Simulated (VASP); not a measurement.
# Where the states of MgO lie

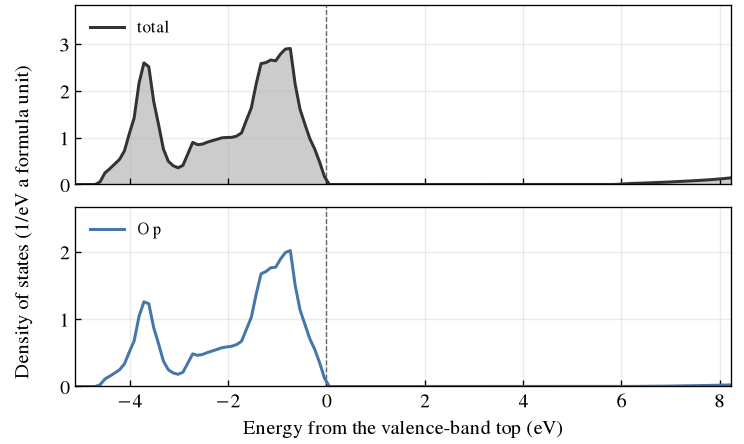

MgO in the cubic space group Fm3̄m, a = 4.195 Å. Computed with r²SCAN in VASP (12 × 12 × 12 k-points). The cell was relaxed with r²SCAN. Zero is the top of the valence band.

A gap of 5.73 eV parts the filled from the empty states on this mesh. From about −4.6 eV up to zero the filled states follow one another without a break and hold 6 electrons a formula unit; taken together they are mostly O p (about 60 %). The run's other 2 electrons a formula unit lie deeper. r²SCAN as a rule gives too small a gap, so the measured one is probably larger. Just above the gap the states are so sparse that the curve seems empty up to about 6.1 eV. The curves by orbital and the shares of the total count only what lies inside spheres round the atoms; the rest lies between them.

Cost of the run (VASP, SCF and DOS, r2SCAN, MgO, 2 atoms, k-mesh 12×12×12, cutoff 520 eV): 31 s of wall time on 2 MPI ranks of Intel Xeon Platinum 8259CL at 2.50GHz (Skylake/Cascade Lake), shared host.
